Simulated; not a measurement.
# SbI₃ seen along its three axes

SbI₃ (space group R3̄, No. 148), a = 7.281 Å and c = 19.894 Å. The picture shows the structure after relaxing cell and atoms with LDA.

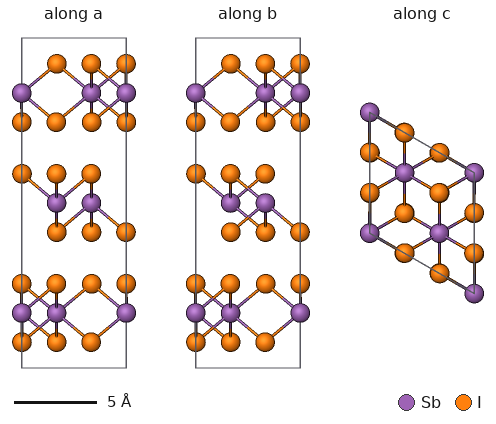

Down c the outline of the cell is a rhombus with angles of 60° and 120°, 7.28 Å on a side. The other two views show the cell's height c = 19.89 Å.

Atoms that lie behind one another merge in such a view: the 34 balls drawn show at 28 places down a, 28 places down b and 22 places down c.

The run says nothing on whether this crystal structure is the stable one.

Cost of the run (cell relaxation, LDA, SbI3, 8 atoms, k-mesh 5×5×5, cutoff 420 eV): 2.3 min of wall time on 1 thread of Intel Xeon 6975P-C (Granite Rapids), shared host.
